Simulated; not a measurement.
## Field-gradient calculation of Al$_{2}$O$_{3}$

Al$_{2}$O$_{3}$ (Pmn2₁, 10 atoms in the cell), computed with DFT, PBEsol, plane-wave PAW, default files, scalar-relativistic, frozen cores, no spin polarisation.

It belongs to a series of runs on one base structure; here: functional PBEsol at the relaxed positions. Figures and captions count atoms from 1; the log counts them from 0 in places.

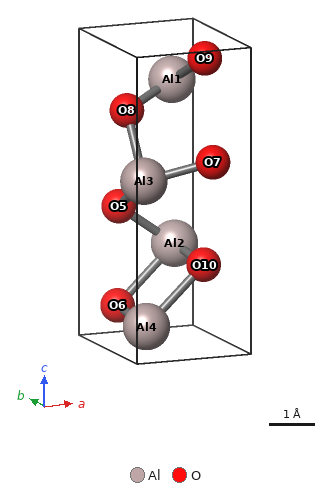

*The structure (ball-and-stick view of the cell of the calculation, seen slightly off an axis; atoms are numbered from 1 in the order of the input).*

Input
```yaml
crystal:
  lattice:
    - [2.7895, 0.0, 0.0]
    - [0.0, 3.4009, 0.0]
    - [0.0, 0.0, 7.0762]
  atoms:
    - { symbol: Al, position: [0.7431737629, 0.8589815844, 0.8232046865] }
    - { symbol: Al, position: [0.7431297378, 0.8144002441, 0.2928108776] }
    - { symbol: Al, position: [0.2431738738, 0.3589852027, 0.5544747863] }
    - { symbol: Al, position: [0.2431293815, 0.3144074238, 0.0848504163] }
    - { symbol: O, position: [0.2431348661, 0.7924506357, 0.4322075961] }
    - { symbol: O, position: [0.2430905455, 0.8114149397, 0.1068690667] }
    - { symbol: O, position: [0.7431743534, 0.1510764201, 0.6198955929] }
    - { symbol: O, position: [0.243169704, 0.6510957635, 0.7577627618] }
    - { symbol: O, position: [0.7431315997, 0.2924769076, 0.945446643] }
    - { symbol: O, position: [-0.2569078246, 0.3114108784, 0.2707775728] }
kpoints:
  mp_grid: { grid: [11, 9, 5] }
scf:
  occupations: { method: fermi_dirac, width: 0.02 }
hamiltonian:
  xc: pbesol
  pseudopotentials: { kind: paw, frozen_core: stored }
output:
  forces: true
  stress: true
  populations: true
  efg: { quadrupole_moments_barn: { Al: 0.1466, O: -0.02558 } }
  write_density: true
  write_potential: true
  elf: true
  volumetric_format: npy
```

Command:
```bash
dft run input.yaml --threads 4 --pin off --max-ram 8192MiB --backend cpu --events-out ev --progress --plain --runs-dir out
```

Log
```
Warning: at least one further symmetry operation maps every atom of the structure, as the run holds it, onto an atom to within 2.71e-5 (fractional), and is not used: no operation is sought that the atoms, as the run holds them, miss by more than 2.00e-5, twice crystal.symmetry.tolerance (1.0e-5). The run uses 1 unitary operations. The run imposes no operation that its atoms and lattice do not hold. Figures that only the operations left out would make equal are not made equal, and some can differ by far more than the structure misses those operations by: interpolated phonon frequencies and what the tetrahedron methods give by atom among them (crystal.symmetry.tolerance lists what is known). If the more symmetric structure is meant (of a frozen-density pass: in the run whose state it reads), write the positions to more decimals or symmetrise them. If the atoms are displaced on purpose, the operation is rightly left out
Warning: [file] the record states the generating functional pbe (its physics header spells it `PBE`), which answers neither for hamiltonian.xc's functional nor for the pbesol family's, and the run keeps its frozen core as the file was made (hamiltonian.pseudopotentials.frozen_core says where one is remade) — results may be inconsistent (PPs are generated against a specific XC)
Warning: [file] the record states the generating functional pbe (its physics header spells it `PBE`), which answers neither for hamiltonian.xc's functional nor for the pbesol family's, and the run keeps its frozen core as the file was made (hamiltonian.pseudopotentials.frozen_core says where one is remade) — results may be inconsistent (PPs are generated against a specific XC)
Engine: dft, x86_64-unknown-linux-gnu
Pseudopotentials: kind: paw
Pseudopotential: Al, paw, valence charge 3, recommended cutoff 420 eV (normal), Al.paw
Pseudopotential: O, paw, valence charge 6, recommended cutoff 420 eV (normal), O.paw
Functional definition: PBEsol
  exchange = pbesol_x
  correlation = pbesol_c
Crystal: 10 atoms, lattice volume = 67.131 Å³
Basis set: ecut = 420 eV, 1325 PW (Γ), exchange–correlation on 40×48×96 points (8 copies of the dense FFT grid, shifted against one another)
Bands: 34, of which v1, the nominal top of the filled ones, is band 24 counted from 1 (23 counted from 0)
Symmetry: 1 space group operations
Space group: P1 (ITA 1), of the structure as read, at distance tolerance 4.1e-5 Å
k-points: 248 of 495 (time reversal used)
Non-local potential: Al, projectors of the file, l = 0: 2, l = 1: 2, l = 2: 1
Non-local potential: O, projectors of the file, l = 0: 2, l = 1: 2, l = 2: 1
PAW form: soft (Blöchl's): semilocal exchange-correlation on the pseudo side does not see the compensation charge
PAW frozen core: Al, as the file was generated: the input asks for it (`frozen_core: stored`)
PAW frozen core: O, as the file was generated: the input asks for it (`frozen_core: stored`)
PAW one-centre angular grid: Al, 110 points (default); XC on 64 Gauss nodes
PAW one-centre angular grid: O, 110 points (default); XC on 64 Gauss nodes
Initial density: superposition of atomic densities (neutral atoms: chi_scale 0, normalization atom), corrected by the library's trained network
Initial wavefunctions: pseudopotential atomic-orbital guess
Functional: x = pbesol(κ = 0.804, μ = 0.12345679012345678), c = pbesol(β = 0.046)
SCF iter   1: F=—  HF=-5470.397618 eV  |F-HF|=—  |Δ(HF+E_count)|=         —  Δρ=2.14e-2  dr2=2.42e-1  ethr=1.77e-3  ⟨swp⟩=8.5  Hψ=49235  notcnv=0  defer=22
preconditioner: auto → Resta (q_TF=auto, 2.580 Å⁻¹)  ε∞=3.7  [insulator: Δε(μ)=5.643 eV  Ē_g=19.062 eV  σ=0.020 eV  W_gap=1.00  n_scr=20 (ndim 8)  ℏωp=31.4 eV  f_vac=0.000  D(μ)=0.00/eV (n_scr^D=0)  ε∞_Penn≈3.7]
SCF iter   2: F=—  HF=-5470.320561 eV  |F-HF|=—  |Δ(HF+E_count)|=   7.71e-2  Δρ=3.80e-3  dr2=1.59e-2  ethr=5.05e-4  ⟨swp⟩=2.5  Hψ=16148  notcnv=0  defer=1376
SCF iter   3: F=—  HF=-5470.317248 eV  |F-HF|=—  |Δ(HF+E_count)|=   3.31e-3  Δρ=1.80e-3  dr2=3.56e-3  ethr=3.31e-5  ⟨swp⟩=3.0  Hψ=12486  notcnv=0  defer=1376
SCF iter   4: F=—  HF=-5470.316237 eV  |F-HF|=—  |Δ(HF+E_count)|=   1.01e-3  Δρ=4.15e-4  dr2=7.05e-5  ethr=7.41e-6  ⟨swp⟩=2.1  Hψ=11793  notcnv=0  defer=1376
SCF iter   5: F=—  HF=-5470.315965 eV  |F-HF|=—  |Δ(HF+E_count)|=   2.72e-4  Δρ=2.03e-4  dr2=1.85e-5  ethr=1.47e-7  ⟨swp⟩=2.0  Hψ=12991  notcnv=0  defer=1376
SCF iter   6: F=—  HF=-5470.315960 eV  |F-HF|=—  |Δ(HF+E_count)|=   4.87e-6  Δρ=2.60e-5  dr2=2.65e-7  ethr=3.86e-8  ⟨swp⟩=2.0  Hψ=12014  notcnv=0  defer=1376
SCF iter   7: F=-5470.315960 eV  HF=-5470.315960 eV  |F-HF|=4.53e-8  |Δ(HF+E_count)|=   3.98e-8  Δρ=1.19e-5  dr2=6.30e-8  ethr=2.08e-10  ⟨swp⟩=16.7  Hψ=67390  notcnv=0
SCF 1 converged in 7 iterations: F = -5470.315960 eV  dr2 = 6.30e-8
  greatest PAW one-centre occupation: 0.878 electrons in one spin orbital (limit 2), on the O atom at site 7 (counted from 0), in its partial waves of l = 0
SCF converged after 7 iterations
Free energy (F): -5470.315960 eV
Harris-Foulkes:  -5470.315960 eV  (|F-HF|=4.53e-8)
Internal energy: -5470.315960 eV  (E = F + TS)
E sigma→0 (E₀):  -5470.315960 eV
Fermi energy:    15.725249 eV
--- Per-component energies (eV) ---
  E_band       = 203.276989
  E_kinetic    = 1239.953640
  E_local      = -1734.471604  (includes V_loc(G=0)·N_el)
  E_nonlocal   = 337.833336
  E_hartree    = 658.845980
  E_xc         = -621.288225
  E_vxc        = -712.057454  (∫ρ·V_xc dr)
  E_paw        = -2748.647067  (= ΣΔE_a)
  E_vpaw       = -245.689591  (= ΣTr[D̂ρ^β])
  E_aug_tail   = 0.015691  (compensation charges beyond the density's cutoff)
  E_ewald      = -2602.557711
  E_smearing   = -0.000000  (= −TS)
  E_closure    = 0.000000  (closes the sum)
  Σ components = -5470.315960   (vs F -5470.315960, Δ=0.00e0)
--- Forces (eV/Å), atoms counted from 1 ---
  atom   1  Al    -0.00044323    -0.00671568     0.01906492
  atom   2  Al     0.00020307    -0.00016079    -0.01083300
  atom   3  Al     0.00012369    -0.00639806    -0.01998932
  atom   4  Al     0.00002083    -0.00093435     0.01086230
  atom   5  O     -0.00026850     0.05040430     0.00254214
  atom   6  O      0.00047596     0.00662267     0.02937399
  atom   7  O     -0.00060849    -0.04956638     0.03432498
  atom   8  O      0.00012269    -0.04937312    -0.03411761
  atom   9  O     -0.00007928     0.05026274    -0.00237508
  atom  10  O      0.00045416     0.00588660    -0.02885464
  max |Σ_I F_I| component: 2.79e-5 eV/Å
--- Stress (GPa, compression-positive) ---
      111.645638      -0.005597      -0.001189
       -0.005597     101.893862       0.003485
       -0.001189       0.003485     108.734678
  P = ⅓ Tr σ = 107.4247 GPa (1074.247 kbar)
--- PAW observables at the nuclei: V_zz in 10²¹ V/m², potentials from the cell's mean, atoms counted from 1 ---
  atom   1  Al V_zz =    +4.864270   η = 0.4801   by run symmetry: allowed   C_q = +17.2427 MHz
            electrostatic potential = -1238.110666 V   contact ρ = none
  atom   2  Al V_zz =    +2.891174   η = 0.2540   by run symmetry: allowed   C_q = +10.2486 MHz
            electrostatic potential = -1237.082852 V   contact ρ = none
  atom   3  Al V_zz =    +4.863513   η = 0.4804   by run symmetry: allowed   C_q = +17.2400 MHz
            electrostatic potential = -1238.111272 V   contact ρ = none
  atom   4  Al V_zz =    +2.890655   η = 0.2542   by run symmetry: allowed   C_q = +10.2467 MHz
            electrostatic potential = -1237.082928 V   contact ρ = none
  atom   5  O  V_zz =    -5.758495   η = 0.3441   by run symmetry: allowed   C_q = +3.5618 MHz
            electrostatic potential = -629.692472 V   contact ρ = none
  atom   6  O  V_zz =    -2.653465   η = 0.3426   by run symmetry: allowed   C_q = +1.6412 MHz
            electrostatic potential = -628.438988 V   contact ρ = none
  atom   7  O  V_zz =    -6.130481   η = 0.6886   by run symmetry: allowed   C_q = +3.7918 MHz
            electrostatic potential = -630.912511 V   contact ρ = none
  atom   8  O  V_zz =    -6.131479   η = 0.6885   by run symmetry: allowed   C_q = +3.7925 MHz
            electrostatic potential = -630.912556 V   contact ρ = none
  atom   9  O  V_zz =    -5.758869   η = 0.3440   by run symmetry: allowed   C_q = +3.5620 MHz
            electrostatic potential = -629.692360 V   contact ρ = none
  atom  10  O  V_zz =    -2.654821   η = 0.3419   by run symmetry: allowed   C_q = +1.6421 MHz
            electrostatic potential = -628.439208 V   contact ρ = none
--- Band table (eV; the first three rows and the last of 248) ---
  k-point 0: bands = ["-10.3475", "-7.9379", "-7.8463", "-6.1778", "-5.2475", "-4.3939", "3.4546", "5.4881", "5.5765", "5.8501", "6.4017", "6.5012", "7.9214", "8.0139", "8.0354", "8.0362", "9.0849", "9.4694", "9.8458", "9.9759", "10.1427", "10.6693", "12.4421", "12.8690", "18.5749", "18.7274", "20.3984", "21.5486", "21.8845", "23.3555", "25.5324", "25.5599", "26.1805", "26.6361"]
  k-point 1: bands = ["-10.3183", "-8.3963", "-7.2970", "-6.1848", "-5.3776", "-4.3872", "3.4447", "5.1752", "5.5579", "6.1609", "6.5295", "6.7931", "7.2500", "7.6620", "8.4506", "8.7093", "8.8495", "9.6546", "9.6690", "9.7753", "10.2282", "10.6694", "12.4175", "12.6623", "18.7164", "18.8271", "20.3093", "20.8830", "22.7329", "23.5090", "25.3565", "25.8183", "26.1336", "26.3245"]
  k-point 2: bands = ["-10.2656", "-8.6993", "-6.7561", "-6.2315", "-5.6459", "-4.3798", "3.4272", "4.9868", "5.5875", "6.1103", "6.5841", "7.1235", "7.4314", "7.7377", "8.1947", "8.8834", "8.9003", "9.3324", "9.3803", "10.2086", "10.3060", "10.6690", "12.0877", "12.5190", "18.8722", "19.1452", "20.1292", "20.3309", "23.6318", "24.0038", "24.9768", "25.3783", "26.1374", "26.4840"]
  k-point 247: bands = ["-8.2016", "-7.5920", "-6.6393", "-6.3280", "-5.4557", "-5.2556", "4.0284", "4.1882", "4.5195", "4.9389", "5.6674", "6.0267", "6.4312", "6.9133", "7.6276", "7.7725", "8.2910", "8.5036", "9.4224", "9.7022", "10.3089", "10.6964", "11.4761", "11.7019", "19.7862", "20.0553", "20.7024", "21.0264", "23.3118", "23.4638", "24.0705", "24.4674", "25.6939", "26.3848"]
--- Löwdin populations: 10 sites ---
  site symbol       q [e]
     0     Al      1.6008
     1     Al      1.6618
     2     Al      1.6008
     3     Al      1.6618
     4      O      6.8258
     5      O      6.8046
     6      O      6.8714
     7      O      6.8714
     8      O      6.8258
     9      O      6.8046
  spilling = 0.009817 (of n_electrons = 48.000000)
```

File populations.tsv
```
# site	symbol	l	j	q
# orbitals = lowdin
# n_electrons = 48.000000
# spilling = 0.009817
0	Al	0_3S	-	0.416514
0	Al	1_3P	-	1.184304
1	Al	0_3S	-	0.406110
1	Al	1_3P	-	1.255718
2	Al	0_3S	-	0.416520
2	Al	1_3P	-	1.184287
3	Al	0_3S	-	0.406108
3	Al	1_3P	-	1.255726
4	O	0_2S	-	1.572280
4	O	1_2P	-	5.253520
5	O	0_2S	-	1.572117
5	O	1_2P	-	5.232473
6	O	0_2S	-	1.565490
6	O	1_2P	-	5.305865
7	O	0_2S	-	1.565477
7	O	1_2P	-	5.305891
8	O	0_2S	-	1.572281
8	O	1_2P	-	5.253513
9	O	0_2S	-	1.572112
9	O	1_2P	-	5.232486
```

File rho_z.tsv
```
# z_ang	rho[e/angstrom^3]
# format = dft-planar-average/11
# lattice	2.789500000	0.000000000	0.000000000
# lattice	0.000000000	3.400900000	0.000000000
# lattice	0.000000000	0.000000000	7.076200000
# sites	10
# site	13	2.073083212	2.921310470	5.825161003
# site	13	2.072960404	2.769693790	2.071988332
# site	13	0.678333521	1.220872776	3.923574483
# site	13	0.678209410	1.069268208	0.600418516
# site	8	0.678224709	2.695045367	3.058387392
# site	8	0.678101077	2.759541068	0.756226890
# site	8	2.073084859	0.513795797	4.386505194
# site	8	0.678321889	2.214311582	5.362080855
# site	8	2.072965597	0.994684715	6.690169535
# site	8	-0.716644377	1.059077256	1.916076261
0.000000	6.618179e-1
0.147421	5.820255e-1
0.294842	6.036697e-1
0.442263	7.109752e-1
0.589683	8.276245e-1
0.737104	8.860982e-1
0.884525	8.614597e-1
1.031946	7.666189e-1
1.179367	6.547999e-1
1.326788	6.005837e-1
1.474208	6.433061e-1
1.621629	7.518250e-1
1.769050	8.526111e-1
1.916471	8.876581e-1
2.063892	8.392054e-1
2.211313	7.270183e-1
2.358733	6.137845e-1
2.506154	5.785350e-1
2.653575	6.476438e-1
2.800996	7.660480e-1
2.948417	8.525399e-1
3.095838	8.620608e-1
3.243258	7.853182e-1
3.390679	6.410123e-1
3.538100	4.954655e-1
3.685521	4.219040e-1
3.832942	4.462405e-1
3.980363	5.615723e-1
4.127783	7.215951e-1
4.275204	8.505537e-1
4.422625	8.982422e-1
4.570046	8.616618e-1
4.717467	7.801068e-1
4.864888	7.317385e-1
5.012308	7.702592e-1
5.159729	8.524426e-1
5.307150	8.978599e-1
5.454571	8.616740e-1
5.601992	7.412898e-1
5.749413	5.810265e-1
5.896833	4.563813e-1
6.044254	4.194904e-1
6.191675	4.810741e-1
6.339096	6.207261e-1
6.486517	7.698112e-1
6.633938	8.570520e-1
6.781358	8.584813e-1
6.928779	7.802867e-1
```

File v_z.tsv
```
# z_ang	v_es[eV]	v_tot[eV]
# format = dft-planar-average/11
# xc	pbesol
# density_cutoff_ev	1680
# datasets	Al=:simpson_from_first_knot:soft	O=:simpson_from_first_knot:soft
# lattice	2.789500000	0.000000000	0.000000000
# lattice	0.000000000	3.400900000	0.000000000
# lattice	0.000000000	0.000000000	7.076200000
# sites	10
# site	13	2.073083212	2.921310470	5.825161003
# site	13	2.072960404	2.769693790	2.071988332
# site	13	0.678333521	1.220872776	3.923574483
# site	13	0.678209410	1.069268208	0.600418516
# site	8	0.678224709	2.695045367	3.058387392
# site	8	0.678101077	2.759541068	0.756226890
# site	8	2.073084859	0.513795797	4.386505194
# site	8	0.678321889	2.214311582	5.362080855
# site	8	2.072965597	0.994684715	6.690169535
# site	8	-0.716644377	1.059077256	1.916076261
0.000000	5.806107e0	-6.768073e0
0.147421	5.972255e0	-6.941679e0
0.294842	5.411640e0	-7.868290e0
0.442263	4.086581e0	-9.453730e0
0.589683	2.691179e0	-1.099099e1
0.737104	1.869712e0	-1.187888e1
0.884525	1.761694e0	-1.180847e1
1.031946	2.373325e0	-1.087436e1
1.179367	3.336355e0	-9.661046e0
1.326788	3.833819e0	-9.043032e0
1.474208	3.441235e0	-9.531382e0
1.621629	2.491284e0	-1.071910e1
1.769050	1.800850e0	-1.172945e1
1.916471	1.815515e0	-1.192681e1
2.063892	2.548992e0	-1.114763e1
2.211313	3.894036e0	-9.668829e0
2.358733	5.278994e0	-8.041697e0
2.506154	5.947863e0	-7.014659e0
2.653575	5.857557e0	-6.751664e0
2.800996	5.379693e0	-7.036331e0
2.948417	5.035851e0	-7.314047e0
3.095838	4.772292e0	-7.521563e0
3.243258	4.830439e0	-7.316019e0
3.390679	5.566432e0	-6.564309e0
3.538100	6.918779e0	-5.372861e0
3.685521	8.319165e0	-4.106089e0
3.832942	8.027548e0	-4.567732e0
3.980363	6.691132e0	-6.049868e0
4.127783	5.515922e0	-7.403726e0
4.275204	4.746729e0	-8.228201e0
4.422625	4.898538e0	-7.972023e0
4.570046	6.129389e0	-6.750538e0
4.717467	7.591141e0	-5.410650e0
4.864888	8.029272e0	-5.030637e0
5.012308	7.707238e0	-5.307643e0
5.159729	6.341949e0	-6.551323e0
5.307150	4.996523e0	-7.864401e0
5.454571	4.708804e0	-8.256202e0
5.601992	5.383308e0	-7.555725e0
5.749413	6.528446e0	-6.233101e0
5.896833	7.872718e0	-4.742856e0
6.044254	8.396972e0	-4.048640e0
6.191675	7.128950e0	-5.181283e0
6.339096	5.701087e0	-6.447412e0
6.486517	4.887515e0	-7.242635e0
6.633938	4.745463e0	-7.534613e0
6.781358	5.001520e0	-7.343670e0
6.928779	5.321530e0	-7.081919e0
```

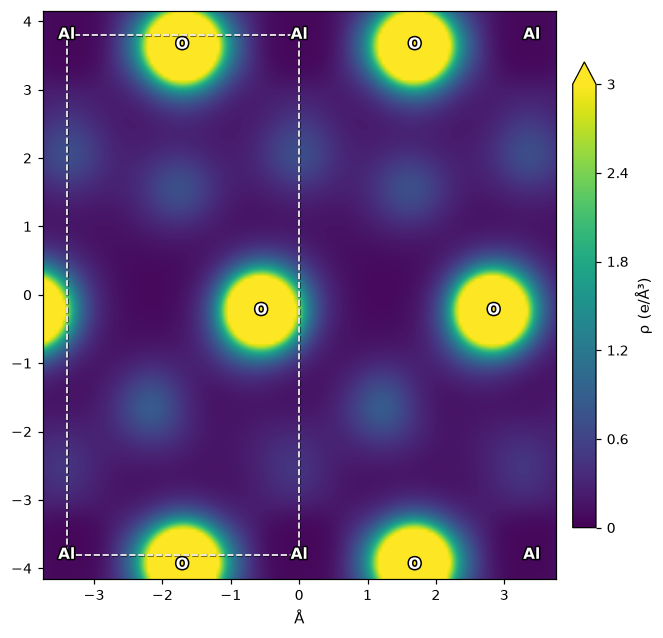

*Valence electron density on the (110) plane of the conventional cell.*

The plane passes through Al and O nuclei. Al–O (1.70 Å): ρ at the midpoint is about 0.86 e/Å³. Away from the nuclei the density in this plane falls to 0.07 e/Å³ at its lowest. The fields are those of the smooth PAW valence density.

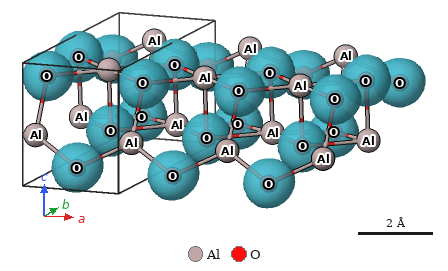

*Isosurface of the valence charge density (pseudo) at 1.5 e/Å³ (cyan), seen slightly off an axis. Sticks mark near contacts. The outline is the cell set on symmetry axes.*

At this value the density breaks into separate islands; it holds about 55 % of the electrons treated as valence. It is pinched off along the Al–O (1.63 Å), Al–O (1.70 Å) and Al–O (1.75 Å) contacts. On the grid the lowest density along these lines, outside the cores, is 0.79 e/Å³ (Al–O, 1.63 Å), 0.68 e/Å³ (Al–O, 1.70 Å) and 0.6 e/Å³ (Al–O, 1.75 Å).

Summary

```tsv
quantity	value
outcome	converged
space group (tolerance 0.01 Å)	Pmn2₁ (31)
electrons treated	48
free energy	−5470.3160 eV
Fermi energy	15.725 eV
gap on the k-point mesh	5.71 eV
pressure	107.42 GPa
field gradient V_zz (10²¹ V/m²)	Al 4.86, Al 2.89, Al 4.86, Al 2.89, O −5.76, O −2.65, O −6.13, O −6.13 (the first 8 of 10 sites)
largest force (length of the vector), held atoms and coordinates included	0.060 eV/Å
hardware	4 threads of Intel Xeon @ 2.50GHz (Skylake/Cascade Lake), 64 GiB of memory available, shared host
wall time	15 s (CPU time 60 s)
peak memory	0.74 GiB
```

The source structure is a doubtful database entry. Notes on the run: the PAW datasets were made with another functional. The cell is under a pressure of 107 GPa at this level, so it is not at its equilibrium volume.
